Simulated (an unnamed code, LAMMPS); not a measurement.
# Ionic liquid BMIM+ FSI- at 450 K (204 atoms): a short ab initio trajectory

Aim: follow ionic liquid BMIM+ FSI- at 450 K (204 atoms) for a short time with forces from DFT, then look at structure and electrons in the last frame.

Calculated with the unnamed code; Kohn-Sham DFT, PBE+D3(BJ), PAW (set soft_2), plane waves.

## (1) The starting structure

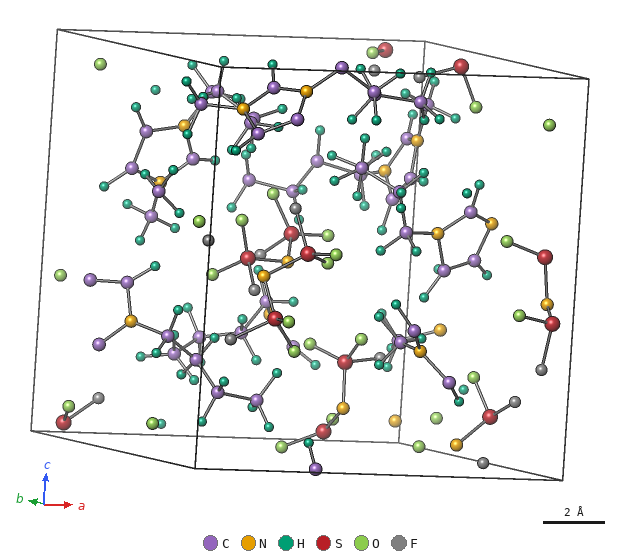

The cell as given, slightly off an axis (carbon purple, nitrogen orange, hydrogen teal, sulfur red, oxygen green, fluorine grey). Bonds to atoms that aren't drawn are left out. Some periodic images of atoms are drawn too.

The cell holds 204 atoms: 48 C, 18 N, 90 H, 12 S, 24 O and 12 F. Its edges and angles: a = 13.298 Å, b = 13.298 Å, c = 13.298 Å, α = 90.0°, β = 90.0°, γ = 90.0°. 6 BMIM+, 6 FSI- placed at random, at 1.35 g/cm³; overlaps pushed apart, then 10 ps at 700 K with MMFF94 bonds, angles, torsions, charges and radii (Halgren, J. Comput. Chem. 17, 490 (1996)) in harmonic and 12-6 forms; charges of ions scaled by 0.8. Snapshot after 30 ps at 450 K and fixed volume.

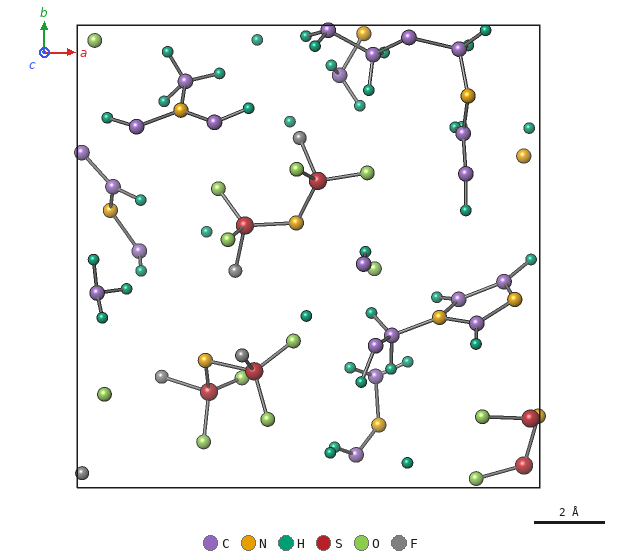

A slice 6 Å thick through the middle of the cell. Bonds to atoms that aren't drawn are left out.

Before any run, some limits are plain. The network of contacts between molecules at the start is that of the classical potential that made the cell. The density was typed from a rule of thumb and may lie off the real one at this temperature. Sampling is at Γ alone, for a cell whose shortest periodic width is 13 Å.

## (2) Making the structure

A classical potential supplies the starting structure, since it reaches far longer times than DFT.

This step: classical MD, MMFF94 bonds, angles, torsions, charges and radii (Halgren, J. Comput. Chem. 17, 490 (1996)) in harmonic and 12-6 forms; charges of ions scaled by 0.8 (LAMMPS 22 Jul 2025 - Update 4).

File in.lmp:

```
# ionic liquid BMIM+ FSI-
units real
atom_style full
boundary p p p
bond_style harmonic
angle_style harmonic
dihedral_style opls
improper_style harmonic
special_bonds lj 0 0 0.5 coul 0 0 0.75
read_data data.lmp
neigh_modify delay 0 every 1 check yes one 4000
comm_modify cutoff 12.0
timestep 0.5
thermo_style custom step time temp pe press density
thermo_modify norm yes
# push overlapping molecules apart
pair_style soft 2.6
pair_coeff * * 0.0
variable a equal ramp(1,60)
fix ad all adapt 1 pair soft a * * v_a
velocity all create 700 298124 mom yes dist gaussian
fix lim all nve/limit 0.03
fix lan all langevin 700 700 50 298125 zero yes
thermo 1000
run 3000 post no
unfix ad
pair_style lj/cut/coul/long 9.0
pair_modify mix arithmetic tail yes
pair_coeff 1 1 0.0678 3.3680   # C
pair_coeff 2 2 0.0721 3.1460   # N
pair_coeff 3 3 0.0678 3.5860   # C
pair_coeff 4 4 0.0678 3.3270   # C
pair_coeff 5 5 0.0216 2.5400   # H
pair_coeff 6 6 0.0721 3.5530   # N
# [... 21 lines left out ...]
compute msd all msd com yes
thermo 7500
fix md all nvt temp 450 450 100
run 30000 post no
print "== T450: mean square displacement over the hold $(c_msd[4]:%.2f) A^2"
unfix md
uncompute msd
write_dump all custom T450.dump id type xs ys zs modify sort id
```

Command:

```sh
$ lmp -in in.lmp -log none -nocite
```

Numbers of over 12 decimals in the logs are rounded to 6 here.

Output:

```text
LAMMPS (22 Jul 2025 - Update 4)
Reading data file ...
  orthogonal box = (0 0 0) to (13.29799 13.29799 13.29799)
  204 atoms
  orthogonal box = (0 0 0) to (13.29799 13.29799 13.29799)
  198 bonds
  348 angles
  318 dihedrals
  30 impropers
   Step          Time           Temp          PotEng         Press         Density
         0   0              700            0.46606227    -3835.2271      1.3530009
      1000   500            602.31466      2.2175874      17495.536      1.3530009
      2000   1000           582.70947      2.0070335      17522.013      1.3530009
      3000   1500           611.81427      2.0627356      30885.434      1.3530009
PPPM initialization ...
  G vector (1/distance) = 0.29745622
  grid = 8 8 8
  estimated relative force accuracy = 2.5013e-05
   Step          Time           Temp          PotEng         Press         Density
[... 14 lines left out ...]
      2000   1000           627.22743     -0.51081271     3543.4866      1.3530009
   Step          Time           Temp          PotEng         Press         Density
      2000   1000           627.22743     -0.51081271     3543.4866      1.3530009
[... 5 lines left out ...]
   Step          Time           Temp          PotEng         Press         Density
[... 4 lines left out ...]
   Step          Time           Temp          PotEng         Press         Density
[... 2 lines left out ...]
     30000   29000          480.28879     -1.3123344      3997.4672      1.3530009
     37500   36500          415.79598     -1.2366771     -796.77883      1.3530009
     45000   44000          431.86926     -1.314738       9827.6958      1.3530009
     47000   46000          457.59614     -1.1946211     -87.551935      1.3530009
== T450: mean square displacement over the hold 15.80 A^2
```

The input also reads data.lmp (atoms, bonds and types; not printed here).

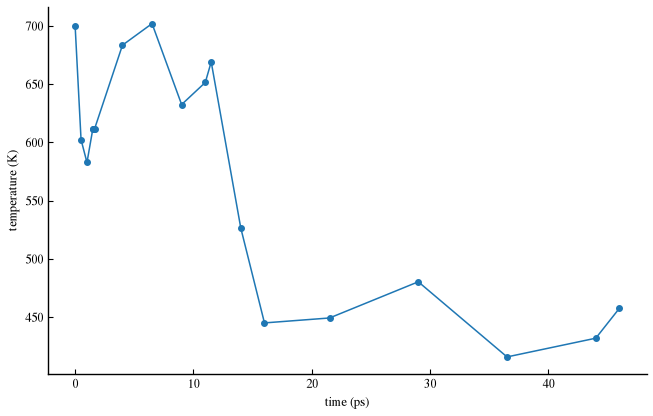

Temperature against time.

## (3) Single point at the start

The forces at the start show how far the geometry lies from a minimum of this functional.

File input.yaml:

```yaml
crystal:
  lattice:
    - [13.29799, 0.0, 0.0]
    - [0.0, 13.29799, 0.0]
    - [0.0, 0.0, 13.29799]
  atoms:
    - { symbol: C, position: [0.61926, 0.15964, 0.91608] }
    - { symbol: C, position: [0.50125, 0.17583, 0.93007] }
    - { symbol: C, position: [0.45411, 0.07709, 0.9443] }
    - { symbol: C, position: [0.35735, 0.0662, 0.00291] }
    - { symbol: "N", position: [0.27111, 0.07887, 0.93964] }
    - { symbol: C, position: [0.22312, 0.01552, 0.87476] }
    - { symbol: C, position: [0.14197, 0.06665, 0.83224] }
    - { symbol: "N", position: [0.14025, 0.16162, 0.88482] }
    - { symbol: C, position: [0.05818, 0.23431, 0.88796] }
    - { symbol: C, position: [0.22203, 0.16715, 0.93985] }
    - { symbol: H, position: [0.6487, 0.17369, 0.9891] }
    - { symbol: H, position: [0.63967, 0.08392, 0.8814] }
    - { symbol: H, position: [0.65646, 0.2126, 0.86765] }
    - { symbol: H, position: [0.45823, 0.20768, 0.86372] }
    - { symbol: H, position: [0.48333, 0.23179, 0.98826] }
    - { symbol: H, position: [0.50685, 0.04334, 0.99498] }
    - { symbol: H, position: [0.44848, 0.04029, 0.87684] }
    - { symbol: H, position: [0.34811, 0.99134, 0.02888] }
    - { symbol: H, position: [0.35794, 0.11934, 0.0637] }
    - { symbol: H, position: [0.25037, 0.94022, 0.86249] }
    - { symbol: H, position: [0.07627, 0.04855, 0.79004] }
    - { symbol: H, position: [0.0271, 0.23631, 0.81158] }
    - { symbol: H, position: [0.00414, 0.21204, 0.9448] }
    - { symbol: H, position: [0.09456, 0.30648, 0.90002] }
    - { symbol: H, position: [0.24079, 0.22565, 0.99241] }
    - { symbol: C, position: [0.31458, 0.8666, 0.21411] }
    - { symbol: C, position: [0.40802, 0.92793, 0.25233] }
    - { symbol: C, position: [0.48775, 0.8547, 0.27322] }
    - { symbol: C, position: [0.56697, 0.89162, 0.34911] }
    - { symbol: "N", position: [0.61937, 0.98152, 0.31065] }
    - { symbol: C, position: [0.69008, 0.98458, 0.23107] }
    - { symbol: C, position: [0.7145, 0.08829, 0.22701] }
    [... 166 atom lines left out ...]
    - { symbol: O, position: [0.58213, 0.64627, 0.26688] }
    - { symbol: F, position: [0.75314, 0.5986, 0.24136] }
    - { symbol: S, position: [0.62356, 0.62287, 0.05257] }
    - { symbol: O, position: [0.68413, 0.70683, 0.077] }
    - { symbol: O, position: [0.5236, 0.6468, 0.00881] }
    - { symbol: F, position: [0.67197, 0.56647, 0.95824] }
kpoints:
  mp_grid: { grid: [1, 1, 1] }
hamiltonian:
  xc: pbe
  dispersion: d3bj
scf:
  occupations: { method: gaussian, width: 0.025 }
output:
  forces: true
```

Command:

```sh
$ dft run input.yaml --threads 4 --pin off --max-ram 8192MiB --backend cpu --events-out ev --progress --plain --runs-dir out
```

Output:

```text
Engine: dft, aarch64-unknown-linux-gnu
Pseudopotentials: kind: paw
Pseudopotential: C, paw, valence charge 4, recommended cutoff 420 eV (normal), C.paw
Pseudopotential: N, paw, valence charge 5, recommended cutoff 420 eV (normal), N.paw
Pseudopotential: H, paw, valence charge 1, recommended cutoff 420 eV (normal), H.paw
Pseudopotential: S, paw, valence charge 6, recommended cutoff 420 eV (normal), S.paw
Pseudopotential: O, paw, valence charge 6, recommended cutoff 420 eV (normal), O.paw
Pseudopotential: F, paw, valence charge 7, recommended cutoff 420 eV (normal), F.paw
Functional definition: PBE
  parameter kappa = 0.804
  parameter beta = 0.066725
  exchange = pbe_x(kappa = kappa, mu = beta*pi^2/3)
  correlation = pbe_c(beta = beta)
Crystal: 204 atoms, lattice volume = 2351.571 Å³
Basis set: ecut = 420 eV, 45961 PW (Γ), exchange–correlation on 180×180×180 points (8 copies of the dense FFT grid, shifted against one another)
Bands: 540, of which v1, the nominal top of the filled ones, is band 336 counted from 1 (335 counted from 0)
Symmetry: 1 space group operations
Space group: P1 (ITA 1), of the structure as read, at distance tolerance 1.3e-4 Å
k-points: 1
Non-local potential: C, projectors of the file, l = 0: 2, l = 1: 2, l = 2: 1
Non-local potential: N, projectors of the file, l = 0: 2, l = 1: 2, l = 2: 1
Non-local potential: H, projectors of the file, l = 0: 2, l = 1: 1
Non-local potential: S, projectors of the file, l = 0: 2, l = 1: 2, l = 2: 2
Non-local potential: O, projectors of the file, l = 0: 2, l = 1: 2, l = 2: 1
Non-local potential: F, projectors of the file, l = 0: 2, l = 1: 2, l = 2: 1
PAW form: soft (Blöchl's): semilocal exchange-correlation on the pseudo side does not see the compensation charge
PAW one-centre angular grid: C, 110 points (default); XC on 64 Gauss nodes
PAW one-centre angular grid: N, 110 points (default); XC on 64 Gauss nodes
PAW one-centre angular grid: H, 110 points (default); XC on 64 Gauss nodes
PAW one-centre angular grid: S, 110 points (default); XC on 64 Gauss nodes
PAW one-centre angular grid: O, 110 points (default); XC on 64 Gauss nodes
PAW one-centre angular grid: F, 110 points (default); XC on 64 Gauss nodes
Initial density: superposition of atomic densities (neutral atoms: chi_scale 0, normalization atom), corrected by the library's trained network
Initial wavefunctions: pseudopotential atomic-orbital guess
Functional: x = pbe(κ = 0.804, μ = 0.219515), c = pbe(β = 0.066725)
SCF iter   1: F=—  HF=-54515.874883 eV  |F-HF|=—  |Δ(HF+E_count)|=         —  Δρ=6.20e-3  dr2=2.08e0  ethr=1.77e-3  ⟨swp⟩=6.0  Hψ=2627  notcnv=0  defer=62
preconditioner: auto → Resta (q_TF=auto, 2.214 Å⁻¹)  ε∞=2.5  [insulator: Δε(μ)=3.642 eV  Ē_g=15.810 eV  σ=0.025 eV  W_gap=1.00  n_scr=436 (ndim 8)  ℏωp=19.5 eV  f_vac=0.268  D(μ)=0.00/eV (n_scr^D=0)  ε∞_Penn≈2.5]
SCF iter   2: F=—  HF=-54515.262993 eV  |F-HF|=—  |Δ(HF+E_count)|=   6.12e-1  Δρ=3.27e-3  dr2=5.10e-1  ethr=3.09e-4  ⟨swp⟩=2.0  Hψ=690  notcnv=0  defer=198
SCF iter   3: F=—  HF=-54515.150317 eV  |F-HF|=—  |Δ(HF+E_count)|=   1.13e-1  Δρ=2.04e-3  dr2=1.60e-1  ethr=7.58e-5  ⟨swp⟩=4.0  Hψ=670  notcnv=0  defer=47
automatic band count: iteration 3 solves 389 bands in place of 540: the levels show a gap, and the empty bands left out lie too high to hold charge; the band table lists the bands solved (type scf.n_extra_bands for more)
SCF iter   4: F=—  HF=-54515.104046 eV  |F-HF|=—  |Δ(HF+E_count)|=   4.63e-2  Δρ=7.93e-4  dr2=1.95e-2  ethr=2.38e-5  ⟨swp⟩=2.0  Hψ=771  notcnv=0  defer=49
SCF iter   5: F=—  HF=-54515.100681 eV  |F-HF|=—  |Δ(HF+E_count)|=   3.37e-3  Δρ=5.03e-4  dr2=5.81e-3  ethr=2.90e-6  ⟨swp⟩=2.0  Hψ=662  notcnv=0  defer=49
SCF iter   6: F=—  HF=-54515.099808 eV  |F-HF|=—  |Δ(HF+E_count)|=   8.73e-4  Δρ=1.80e-4  dr2=8.38e-4  ethr=8.64e-7  ⟨swp⟩=3.0  Hψ=663  notcnv=0  defer=49
SCF iter   7: F=—  HF=-54515.099779 eV  |F-HF|=—  |Δ(HF+E_count)|=   2.89e-5  Δρ=5.90e-5  dr2=9.04e-5  ethr=1.25e-7  ⟨swp⟩=3.0  Hψ=648  notcnv=0  defer=49
SCF iter   8: F=—  HF=-54515.100382 eV  |F-HF|=—  |Δ(HF+E_count)|=   6.02e-4  Δρ=3.45e-5  dr2=2.64e-5  ethr=1.35e-8  ⟨swp⟩=3.0  Hψ=663  notcnv=0  defer=49
SCF iter   9: F=—  HF=-54515.100382 eV  |F-HF|=—  |Δ(HF+E_count)|=   8.14e-8  Δρ=9.96e-6  dr2=2.63e-6  ethr=3.93e-9  ⟨swp⟩=3.0  Hψ=663  notcnv=0  defer=49
SCF iter  10: F=—  HF=-54515.100382 eV  |F-HF|=—  |Δ(HF+E_count)|=   3.22e-7  Δρ=4.49e-6  dr2=5.28e-7  ethr=3.91e-10  ⟨swp⟩=2.0  Hψ=662  notcnv=0  defer=49
SCF iter  11: F=-54515.100382 eV  HF=-54515.100382 eV  |F-HF|=1.06e-8  |Δ(HF+E_count)|=   1.07e-8  Δρ=1.70e-6  dr2=7.35e-8  ethr=1.49e-11  ⟨swp⟩=3.0  Hψ=1468  notcnv=0
SCF 1 converged in 11 iterations: F = -54515.100382 eV  dr2 = 7.35e-8
  greatest PAW one-centre occupation: 0.938 electrons in one spin orbital (limit 2), on the F atom at site 163 (counted from 0), in its partial waves of l = 0
SCF converged after 11 iterations
Free energy (F): -54515.100382 eV
Harris-Foulkes:  -54515.100382 eV  (|F-HF|=1.06e-8)
Internal energy: -54515.100382 eV  (E = F + TS)
E sigma→0 (E₀):  -54515.100382 eV
Fermi energy:    1.779308 eV
--- Per-component energies (eV) ---
  E_band       = -5537.532774
  E_kinetic    = 16149.347237
  E_local      = -58708.493676  (includes V_loc(G=0)·N_el)
  E_nonlocal   = 4637.762504
  E_hartree    = 22337.458540
  E_xc         = -8095.041399
  E_vxc        = -9816.213689  (∫ρ·V_xc dr)
  E_paw        = -20537.327151  (= ΣΔE_a)
  E_vpaw       = -2474.807128  (= ΣTr[D̂ρ^β])
  E_aug_tail   = -0.039341  (compensation charges beyond the density's cutoff)
  E_ewald      = -10286.488052
  E_disp       = -12.279044  (pairwise vdW)
  E_smearing   = -0.000000  (= −TS)
  E_closure    = 0.000000  (closes the sum)
  Σ components = -54515.100382   (vs F -54515.100382, Δ=0.00e0)
--- Forces (eV/Å), atoms counted from 1 ---
  atom   1  C     -1.61506211    -0.45701797    -1.06305396
  atom   2  C     -0.00863701     1.88420754    -2.29243681
  atom   3  C      0.15538165    -0.01778341     3.41115270
  atom   4  C      0.64281235    -0.20001994    -1.22414771
  atom   5  N     -1.18106767     1.94631272    -0.28434304
  atom   6  C     -0.75730234     0.09225290    -1.10850458
  atom   7  C      0.81167243     1.31156592     2.49566318
  atom   8  N     -0.03895065    -1.74150791    -1.62470156
  atom   9  C      0.73801792     0.00918459    -1.33253728
  atom  10  C      0.08598735    -0.15646902     1.18635326
  atom  11  H      0.81458521    -0.45233368     0.95829853
  atom  12  H     -0.48654927     0.88878062     0.97799069
  atom  13  H     -0.01485751     0.75818081    -0.42386293
  atom  14  H      1.09768414     0.16290232     0.19289559
[...]
atom 203  O      1.11988723    -0.43095645     1.26944511
  atom 204  F      0.02958694     0.98096364    -1.03560880
  max |Σ_I F_I| component: 1.41e-4 eV/Å
```

Run time: 29 s. Hardware: 4 threads of Arm Neoverse V2, shared host; peak memory 3.4 GiB; 1.8 min of CPU time.

Numbers from this run:

| Item | Value |
| --- | --- |
| free energy | -54515.1004 eV |
| free energy per atom | -267.2309 eV/atom |
| SCF cycles | 11 |
| r.m.s. force component | 1.238 eV/Å |
| longest force | 6.521 eV/Å |
| Fermi energy | 1.779 eV |

The r.m.s. force component of 1.2 eV/Å sets the starting point.

Neighbours are counted within 1.34 Å (H-C), 1.85 Å (C-C), 1.79 Å (C-N), 1.93 Å (O-S), 2.08 Å (N-S), 1.98 Å (F-S).

Length of the force by element and coordination:

```
element  coordination  atoms  mean length of the force (eV/Å)  spread  least  most
      C           all     48                             2.33   0.797  0.918  4.27
      C             3     18                             2.18     0.7  0.954  3.67
      C             4     30                             2.41   0.838  0.918  4.27
      F           all     12                             1.57   0.837  0.802  4.13
      H           all     90                             1.32    0.75  0.180  4.71
      N           all     18                             2.19    1.26  0.363  5.23
      N             2      6                             2.30    1.67  0.363  5.23
      N             3     12                             2.14   0.989  0.682  4.48
      O           all     24                             1.47   0.803  0.552  4.48
      S           all     12                             4.07    1.36   1.96  6.52
```

(Part 1 of 3 ends here.)

[Logs are printed without paths, hosts, clocks, repeated set-up lines and the standing remarks that a program may print on its own settings, such as how far it seeks lower states.]

[Hosts, paths, dates, database ids (printed as entryN), source tags and the programs' standing remarks are cut or masked in the printed files.]

[The MMFF94 radii named for the starting cell were scaled by 0.96; in molecules described by MMFF94, hydrogen bound to N, O or S took a small fixed 12-6 site in their place.]
